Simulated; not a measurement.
# The self-interstitial Hf_i (6-fold void) in HfO2 (P2_1/c) at charge +4, part 2 of 2

Aim: the structure, spin and electronic states of Hf_i (6-fold void) in HfO2 (P2_1/c) with charge +4. The model is a cell of 96 host atoms with 1 Hf put in.

Plane-wave PAW DFT, r2SCAN; relaxation and single points of a defect supercell at fixed charge in a uniform background.

So far: Starting point; Relaxation, r2SCAN.

## 3. Single point

Level of this step: plane-wave PAW DFT, r2SCAN; single point of a charged defect supercell on the structure relaxed with r2SCAN; PAW set soft_1.

The relaxed structure is kept and the sampling changed to a 2×2×2 shifted mesh. This run also reports how far each state near the gap is spread.

The sampling is now a 2×2×2 shifted mesh.

Contents of qp4.point/input.yaml:

```yaml
crystal:
  checkpoint: "../qp4.relax.run"
  host: checkpoint
total_charge: 4
basis:
  ecutwfc: 500
  xc_grid: 2
hamiltonian:
  xc: r2scan
  pseudopotentials: { kind: paw, paw: { folder: soft_1 } }
kpoints:
  mp_grid: { grid: [2, 2, 2], shift: [0.5, 0.5, 0.5] }
scf:
  occupations: { method: fermi_dirac, width: 0.01 }
  max_iter: 80
output:
  forces: true
  eigenvalues: true
  charged_corrections:
    epsilon: [[5.04, 0.0, 0.14], [0.0, 5.07, 0.0], [0.14, 0.0, 4.75]]
    static_epsilon: [[20.65, 0.0, 1.35], [0.0, 18.84, 0.0], [1.35, 0.0, 15.26]]
    defect_position: [0.460359, 0.238119, 0.001468]
  eigenstates: { localisation: true }
  populations: true
checkpoint:
  read: "../qp4.relax.run"
  write: "../qp4.point.run"
  compress: false
  write_wavefunctions: false
  write_every: 100000
```

Launch:

```sh
$ dft run input.yaml --threads 5 --pin off --max-ram 37683MiB --backend cuda --events-out ev --progress --plain --runs-dir out
```

Numbers of over 12 decimals in the logs are rounded to 6 here.

The program printed:

```text
[...]
crystal.checkpoint: the structure is that of <dir>, a `relax` run, at its step 8: its result, under r2scan at a charge of 4 e; 97 atoms read, 0 with a starting moment; crystal.structure_sha256 for this input is
[...]
GPU FFT provider: cuFFT
GPU libraries: cuBLAS 13.8.2, cuFFT 12.4.0, cuSOLVER 12.3.4
Crystal: 97 atoms, lattice volume = 1107.655 Å³
Basis set: ecut = 500 eV, 28081 PW (Γ), exchange–correlation on 150×160×160 points (8 copies of the dense FFT grid, shifted against one another)
Bands: 743, of which v1, the nominal top of the filled ones, is band 619 counted from 1 (618 counted from 0)
Symmetry: 1 space group operations
[...]
k-points: 4 of 8 (time reversal used)
[...]
Stability of the state it starts from, as read at its close in the unpolarized treatment: not read negative (Ritz values of 1 − χ₀K, real part plus size of imaginary part, from 0.99 to 1.2, by its mixing steps under no symmetry)
[...]
GPU buffer pool allocated for 480000 grid points (all kernels)
[...]
SCF iter   4: F=-555863.987200 eV  HF=-555863.987200 eV  |F-HF|=1.93e-8  |Δ(HF+E_count)|=   1.96e-8  Δρ=1.94e-6  dr2=3.33e-8  dr2_τ=2.84e-9  ethr=8.08e-12  ⟨swp⟩=5.0  Hψ=10538  notcnv=0
SCF 1 converged in 4 iterations: F = -555863.987200 eV  dr2 = 3.33e-8
[...]
SCF converged after 4 iterations
Free energy (F): -555863.987200 eV
[...]
Internal energy: -555863.987200 eV  (E = F + TS)
E sigma→0 (E₀):  -555863.987200 eV
Fermi energy:    14.717226 eV
[...]
--- Forces (eV/Å), atoms counted from 1 ---
  atom   1  Hf     0.00462052    -0.00275877    -0.00163570
  atom   2  Hf    -0.00670853     0.00087696     0.00282017
  atom   3  Hf    -0.00337823    -0.00414167    -0.00911631
  [... 3 atoms left out ...]
  atom   7  O     -0.00126303    -0.00002655     0.00557577
  [... 2 atoms left out ...]
  atom  10  O      0.00257824    -0.00579330    -0.00020397
  [... 6 atoms left out ...]
  atom  17  O      0.00316753     0.00352235     0.00866405
  atom  18  O      0.00131276    -0.00147562    -0.00226612
  [... 4 atoms left out ...]
  atom  23  O     -0.00097999    -0.00863771     0.00531457
  [... 33 atoms left out ...]
  atom  57  O      0.00471076     0.00118270     0.00160684
  [... 3 atoms left out ...]
  atom  61  Hf    -0.00040842    -0.00114575    -0.00043896
  [... 10 atoms left out ...]
  atom  72  O      0.00078011    -0.00214031     0.00592629
  [... 24 atoms left out ...]
  atom  97  Hf     0.00405887     0.01046597     0.00434252
  max |Σ_I F_I| component: 1.27e-3 eV/Å
[...]
F Makov-Payne    = n/a  (the rows are of the electrons' constant alone; dft place-levels tells what screens the charge)
[...]
--- Band table (eV) ---
[...]
[... further k-points left out ...]
--- Löwdin populations: 97 sites ---
  site symbol       q [e]
     0     Hf     24.4623
     1     Hf     24.4582
     2     Hf     24.5693
  [... 3 atoms left out ...]
     6      O      6.6832
  [... 2 atoms left out ...]
     9      O      6.6754
  [... 6 atoms left out ...]
    16      O      6.7275
    17      O      6.7174
  [... 4 atoms left out ...]
    22      O      6.6414
  [... 33 atoms left out ...]
    56      O      6.6921
  [... 3 atoms left out ...]
    60     Hf     24.5253
  [... 10 atoms left out ...]
    71      O      6.6239
  [... 24 atoms left out ...]
    96     Hf     24.7198
  spilling = 0.002610 (of n_electrons = 1238.000000)
```

Run time: 16 s. Hardware: 1 × NVIDIA H100 80GB HBM3 with 5 threads of AMD EPYC 7R13 (Zen 3), shared host; peak memory 4 GiB.

Reading the cycles: dr2 is the Hartree energy of the density residual (eV), the measure of convergence; HF is the Harris–Foulkes estimate of the energy, which meets the free energy F at convergence.

Under r2SCAN at a 2×2×2 shifted mesh the largest force component on this structure is 0.01 eV/Å.

States next to the filling edge at the first k-point, on the run's own zero (eigenstates.tsv). The participation number counts the atoms that a state is spread over, of 97; bands count from 0.

```csv
spin,band,energy (eV),occupation,participation,largest share on,share
both,613,12.522,2.00,42.4,O46,0.06
both,614,12.576,2.00,35.1,O35,0.09
both,615,12.613,2.00,44.0,O36,0.06
both,616,12.656,2.00,34.9,O81,0.07
both,617,12.838,2.00,29.8,O93,0.07
both,618,12.858,2.00,33.2,O36,0.06
both,619,16.570,0.00,7.4,Hf97,0.26
both,620,17.232,0.00,10.9,Hf97,0.21
both,621,17.816,0.00,37.9,Hf38,0.07
both,622,17.893,0.00,47.7,Hf28,0.05
both,623,17.976,0.00,55.9,Hf61,0.04
```

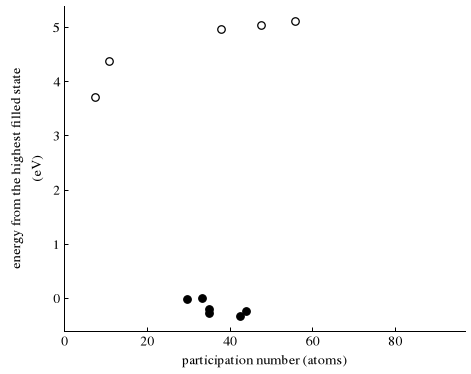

States next to the filling edge at the first k-point: energy against spread. Filled marks are occupied, open marks empty.

Under r2SCAN at the first k-point of a 2×2×2 shifted mesh, the highest filled state is spread over 33 of 97 atoms, and the lowest empty one, 3.71 eV above it, is spread over 7 of 97 atoms.

Valence electrons by atom (Löwdin), nearest atoms first, with the excess over far atoms of the same element, which can also hold differences between inequivalent host sites (the log counts sites from 0):

```csv
atom,distance from the centre (Å),electrons,excess
Hf97,0.39,24.720,0.266
O57,1.81,6.692,0.018
O10,1.84,6.675,0.001
O72,2.04,6.624,-0.050
O23,2.13,6.641,-0.033
O7,2.21,6.683,0.009
Hf3,2.52,24.569,0.116
O17,2.61,6.727,0.053
```

From the caveats of place-levels on the r2SCAN run of this state at a 2×2×2 shifted mesh, each cut to its opening words:

- charge +4: it parts from the run at its places by a charge that spreads by about 2.6 Å along one vector (1.8 Å or more is wide), by its potential at epsilon [[5.04, 0, [...]
- charge +4: its alignment with the host at atomic sites is doubtful: the mean over the far sites moves by +0.0627 eV from their farther parts to their nearer, more than [...]

## 4. Outcome

```yaml
charge: +4
total_moment: none, the run has no spin polarisation
energy_gained_in_the_first_finished_relaxation_of_this_state_as_set_up: 14.83 eV, from the start as set up
largest_displacement_from_the_places_given_at_the_start: 0.53 Å
neighbours_of_hf97: O 1.97, O 1.99, O 2.06, O 2.08, O 2.13, O 2.28 Å
highest_filled_state_at_the_first_k_point: spread over 33 of 97 atoms
lowest_empty_state_at_the_first_k_point: 3.71 eV above it, spread over 7 of 97 atoms
```

**Reading.** At charge +4 the cell relaxes by 14.83 eV from its start (a figure that depends in part on that start) in its first finished relaxation; after the last one (r2SCAN) atoms stand up to 0.53 Å from the places given at the start; at the first k-point the highest filled state is spread over 33 of 97 atoms and the lowest empty one lies 3.71 eV above it. place-levels (r2SCAN) holds charge +4 at 0 μB, and puts (+4/+3) at 2.59 eV above the valence top, with a gap of 4.60 eV. The energy fell by 14.831 eV from the randomly displaced start; against the sites as typed, Hf3 ends farthest off, by 0.53 Å, once the mean shift is taken out. Against a neutral run at the same places, place-levels reads the difference in charge as wide (2.57 Å where it is widest against the cell, wide from 1.81 Å); the carrier so read can be that of either run. Limits: r2SCAN makes the gap too small and tends to spread out bound carriers; spin–orbit coupling, which can matter with heavy atoms, is left out.

[Logs are printed without paths, hosts, clocks, repeated set-up lines and the standing remarks that a program may print on its own settings, such as how far it seeks lower states.]

[Hosts, paths, dates, database ids (printed as entryN), source tags and the programs' standing remarks are cut or masked in the printed files.]

[A defect's name tells the site on which it was built; relaxed atoms can leave that site.]

[For some hosts the program warned that the k-mesh of the response run may be too coarse for force constants and the static dielectric constant; such warnings are not shown here.]
